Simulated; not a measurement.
# C5H6F2: a spread of methods and bases, part 2 of 2

Gaussian basis; the settings change from run to run.

## 9. PBE-QIDH/aug-pcseg-2

This run has unrestricted orbitals, atoms shaken by 0.03 Å, a point charge of 0.50 e beside it.

Input file in.yaml:

```yaml
crystal:
  periodic: [false, false, false]
  atoms:
    - {symbol: F, position_ang: [-1.327811, 0.578594, 2.148282]}
    - {symbol: C, position_ang: [-0.757139, 0.274764, 0.997227]}
    - {symbol: C, position_ang: [-1.325261, 0.338986, -0.223523]}
    - {symbol: C, position_ang: [-0.289195, 0.016486, -1.188926]}
    - {symbol: F, position_ang: [0.068710, 1.167504, -1.865799]}
    - {symbol: C, position_ang: [0.873776, -0.510053, -0.449512]}
    - {symbol: C, position_ang: [0.725650, -0.060441, 1.085320]}
    - {symbol: H, position_ang: [-2.289996, 0.569363, -0.376633]}
    - {symbol: H, position_ang: [-0.618192, -0.693524, -1.957708]}
    - {symbol: H, position_ang: [0.965529, -1.601991, -0.476692]}
    - {symbol: H, position_ang: [1.817335, -0.035313, -0.845908]}
    - {symbol: H, position_ang: [1.311541, 0.824432, 1.304927]}
    - {symbol: H, position_ang: [0.895209, -0.822323, 1.760700]}
basis:
  gaussian: {orbitals: aug-pcseg-2, point_charges: [{charge: 0.50, position_ang: [5.184, -0.491, -0.986]}]}
magnetization: {spin_polarized: true, initial_magnetization: 0}
hamiltonian: {xc: {name: PBE-QIDH}}
output: {forces: true}
```

The run is started by

```sh
dft run in.yaml --threads 4 --pin off --events-out ev --progress --plain --max-ram 11315MiB
```

Output:

```text
Functional definition: PBE-QIDH
  name "PBE-QIDH"
  cite "Brémond, Sancho-García, Pérez-Jiménez & Adamo, J. Chem. Phys. 141, 031101 (2014) doi:10.1063/1.4890314"
  cite "Perdew, Burke & Ernzerhof, Phys. Rev. Lett. 77, 3865 (1996) doi:10.1103/PhysRevLett.77.3865"
  parameter a = 3^(-1/3)
  parameter c = 1/3
  exchange = (1 - a)*pbe_x + a*exact_x
  correlation = (1 - c)*pbe_c + c*(mp2_os + mp2_ss)
2837 factors; integrals over basis functions are off by at most 1.2e-3 eV
mean field evaluation 1: about -10687.9131 eV, gradient 3.4e1 eV
mean field evaluation 2: about -10688.0877 eV, gradient 3.4e1 eV
mean field evaluation 4: about -10693.2295 eV, gradient 3.3e0 eV
mean field evaluation 8: about -10693.2911 eV, gradient 2.3e-1 eV
mean field evaluation 16: about -10693.2916 eV, gradient 2.2e-4 eV
mean field -10693.29157607 eV, -392.9712172471 hartree, gradient 9.4e-6 eV, S^2 0.000000; 2 other end points of the search recorded, 1 dependent functions left out
7 core orbitals not correlated: weight in the atoms' cores, before any rotation towards them, 1.000 or more for the frozen orbitals, at most 0.000 for the correlated occupied ones
reference -10693.29159703 eV, -392.9712180175 hartree; 20, 20 occupied and 432, 432 virtual orbitals, 2837 factors
second order -39.57969347 eV of doubles, -0.00000000 eV of singles
the calculation of the forces begins
mean field evaluation 32: about -10693.1274 eV, gradient 5.0e-1 eV
Total energy: -10706.48482819 eV, -393.4560603198 hartree
Atom 0 at    -1.327811     0.578594     2.148282 Å, force    -0.432476    -0.048240    -0.103992 eV/Å
Atom 1 at    -0.757139     0.274764     0.997227 Å, force     0.650106     0.500296    -0.138608 eV/Å
Atom 2 at    -1.325261     0.338986    -0.223523 Å, force     3.318388    -1.050513     3.165545 eV/Å
Atom 3 at    -0.289195     0.016486    -1.188926 Å, force    -0.821659    -0.474279    -1.716136 eV/Å
Atom 4 at     0.068710     1.167504    -1.865799 Å, force     0.228993     0.401411    -0.361906 eV/Å
Atom 5 at     0.873776    -0.510053    -0.449512 Å, force     2.810475     0.313776     2.161723 eV/Å
Atom 6 at     0.725650    -0.060441     1.085320 Å, force    -2.042735     1.136602    -3.735781 eV/Å
Atom 7 at    -2.289996     0.569363    -0.376633 Å, force    -3.050243     0.797459    -0.799982 eV/Å
Atom 8 at    -0.618192    -0.693524    -1.957708 Å, force     0.052881     0.272961     0.091716 eV/Å
Atom 9 at     0.965529    -1.601991    -0.476692 Å, force    -0.129042     0.426149    -0.212806 eV/Å
Atom 10 at     1.817335    -0.035313    -0.845908 Å, force    -1.055782    -0.788866     0.135822 eV/Å
Atom 11 at     1.311541     0.824432     1.304927 Å, force    -0.029394     0.009854     0.187107 eV/Å
Atom 12 at     0.895209    -0.822323     1.760700 Å, force     0.501216    -1.504645     1.340351 eV/Å
Dipole moment:    -0.019155    -0.362136     0.105264 e Å
```

Wall time 6.3 min (4 threads of Arm Neoverse N1, shared host); peak memory 4.3 GiB.

Largest force 4.705 eV/Å, dipole 1.81 D, ⟨S²⟩ 0.000.

## 10. r2SCAN50/def2-TZVPP

Set apart from the defaults: charge -1, multiplicity 2, restricted open-shell orbitals, atoms shaken by 0.15 Å, a point charge of 0.50 e beside it, D4 dispersion.

Input file in.yaml:

```yaml
crystal:
  periodic: [false, false, false]
  atoms:
    - {symbol: F, position_ang: [-1.450424, 0.487872, 2.347268]}
    - {symbol: C, position_ang: [-0.756557, 0.461182, 1.121294]}
    - {symbol: C, position_ang: [-1.403851, 0.181886, -0.266510]}
    - {symbol: C, position_ang: [-0.351756, 0.054011, -1.209817]}
    - {symbol: F, position_ang: [0.073796, 1.141705, -2.195431]}
    - {symbol: C, position_ang: [1.055246, -0.486469, -0.187779]}
    - {symbol: C, position_ang: [0.894629, 0.052830, 0.985919]}
    - {symbol: H, position_ang: [-2.536123, 0.488416, -0.526576]}
    - {symbol: H, position_ang: [-0.492912, -0.881829, -1.977658]}
    - {symbol: H, position_ang: [1.175571, -1.460761, -0.276706]}
    - {symbol: H, position_ang: [1.797796, -0.224063, -0.808820]}
    - {symbol: H, position_ang: [1.374779, 0.889142, 1.361653]}
    - {symbol: H, position_ang: [0.962496, -0.910746, 2.063976]}
basis:
  gaussian: {orbitals: def2-TZVPP, point_charges: [{charge: 0.50, position_ang: [4.385, -0.717, -0.341]}]}
total_charge: -1
magnetization: {spin_polarized: false, initial_magnetization: 1}
hamiltonian: {xc: {name: r2SCAN50}, dispersion: d4}
output: {forces: true}
```

Launched as before.

Output:

```text
Functional definition: r2SCAN50
  name "r2SCAN50"
  cite "Bursch, Neugebauer, Ehlert & Grimme, J. Chem. Phys. 156, 134105 (2022) doi:10.1063/5.0086040"
  cite "Furness, Kaplan, Ning, Perdew & Sun, J. Phys. Chem. Lett. 11, 8208 (2020) doi:10.1021/acs.jpclett.0c02405"
  cite "Furness, Kaplan, Ning, Perdew & Sun, J. Phys. Chem. Lett. 11, 9248 (2020) doi:10.1021/acs.jpclett.0c03077"
  parent r2scan
  parameter a = 0.5
  parameter k0 = 0.174
  parameter k1 = 0.065
  parameter a1 = 4.9479
  exchange = (1 - a)*r2scan_x(k0 = k0, k1 = k1, a1 = a1) + a*exact_x
  correlation = r2scan_c
1809 factors; their error is unknown
mean field evaluation 1: about -10702.6236 eV, gradient 4.4e1 eV
mean field evaluation 2: about -10701.9698 eV, gradient 4.8e1 eV
mean field evaluation 4: about -10707.5394 eV, gradient 4.1e0 eV
mean field evaluation 8: about -10707.6045 eV, gradient 3.5e-1 eV
mean field evaluation 16: about -10707.6651 eV, gradient 3.1e-3 eV
mean field -10707.66508972 eV, -393.4994341311 hartree, gradient 7.1e-5 eV, S^2 0.750000; 0 other end points of the search recorded, 0 dependent functions left out
the calculation of the forces begins
reference -10707.66509746 eV, -393.4994344156 hartree; 28, 27 occupied and 273, 274 virtual orbitals, 1809 factors
Total energy: -10707.77114975 eV, -393.5033317655 hartree
Atom 0 at    -1.450424     0.487872     2.347268 Å, force     1.243536    -0.850566    -1.961206 eV/Å
Atom 1 at    -0.756557     0.461182     1.121294 Å, force     0.619711     0.573559    -2.499274 eV/Å
Atom 2 at    -1.403851     0.181886    -0.266510 Å, force    -0.626034     1.506217     2.515235 eV/Å
Atom 3 at    -0.351756     0.054011    -1.209817 Å, force     0.853910    -4.501657    -0.829256 eV/Å
Atom 4 at     0.073796     1.141705    -2.195431 Å, force    -0.161037    -0.905343     1.521161 eV/Å
Atom 5 at     1.055246    -0.486469    -0.187779 Å, force    -3.219478     1.089752    -8.366521 eV/Å
Atom 6 at     0.894629     0.052830     0.985919 Å, force    -6.021047    -0.364439    12.054152 eV/Å
Atom 7 at    -2.536123     0.488416    -0.526576 Å, force     3.305987    -0.781605     0.743403 eV/Å
Atom 8 at    -0.492912    -0.881829    -1.977658 Å, force     0.462867     2.682417     1.393019 eV/Å
Atom 9 at     1.175571    -1.460761    -0.276706 Å, force    -0.833014    -4.682233     0.063043 eV/Å
Atom 10 at     1.797796    -0.224063    -0.808820 Å, force     3.132408     2.155406    -1.920690 eV/Å
Atom 11 at     1.374779     0.889142     1.361653 Å, force     1.268141     1.236883     0.265894 eV/Å
Atom 12 at     0.962496    -0.910746     2.063976 Å, force     0.265667     2.779340    -3.000466 eV/Å
Dipole moment:     0.201242    -0.197483     0.112495 e Å
```

It took 30 s on 4 threads of Arm Neoverse N1, shared host; peak memory 1.4 GiB.

Largest force 13.479 eV/Å.

## 11. The runs in one table

| level | charge | multiplicity | geometry | functions | energy (eV) | time |
| --- | --- | --- | --- | --- | --- | --- |
| RPBE/ANO-RCC-VTZP | 0 | 1 | relaxed | 294 | -10728.733 | 11 s |
| BHLYP/STO-3G | 0 | 1 | relaxed | 41 | -10568.789 | 0.9 s |
| wB97M-V/def2-mTZVPP | 0 | 1 | relaxed | 173 | -10716.362 | 41 s |
| rPW86-PBE/def2-mTZVP | 0 | 1 | relaxed | 151 | -10740.756 | 34 s |
| PBEsol/cc-pVDZ | 0 | 1 | shaken | 128 | -10662.923 | 1.9 s |
| revPBE/aug-cc-pVTZ | 0 | 1 | relaxed | 460 | -10716.654 | 2.6 min |
| r2SCANh/def2-TZVPD | 0 | 1 | relaxed | 319 | -10714.570 | 30 s |
| PBE-QIDH/aug-pcseg-2 | 0 | 1 | shaken, point charge | 460 | -10706.485 | 6.3 min |
| r2SCAN50/def2-TZVPP | -1 | 2 | shaken, point charge | 301 | -10707.771 | 30 s |

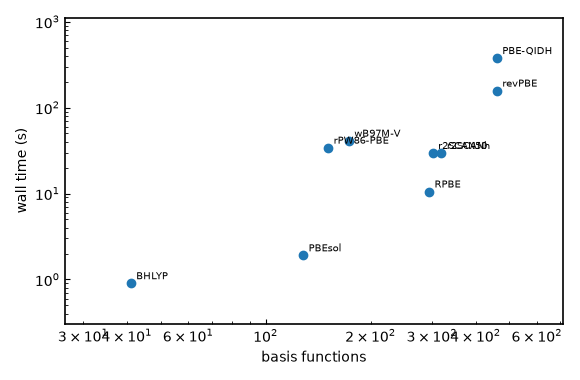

Wall time against the number of basis functions (shared host).

## 12. Results

The summary covers parts 1 to 2.

```
                                         quantity                          value
                                             runs                              9
                                         quickest            BHLYP/STO-3G, 0.9 s
                                          slowest  PBE-QIDH/aug-pcseg-2, 6.3 min
spread of total energies, same state and geometry                       172.0 eV
                  dipole, same state and geometry                 1.89 to 2.02 D
```

What this shows: Run time spans a factor of 417, from BHLYP/STO-3G to PBE-QIDH/aug-pcseg-2. The jobs differ in tasks and options as well as level. Total energies at one charge and spin differ by 172 eV between levels, so only differences within one level mean anything. At the PBE0-D4/def2-TZVP geometry and in the same state, the sound runs without point charges leave forces up to 1.11 eV/Å (revPBE/aug-cc-pVTZ). At that geometry and state the dipole changes by 6 % between the lowest and highest value.
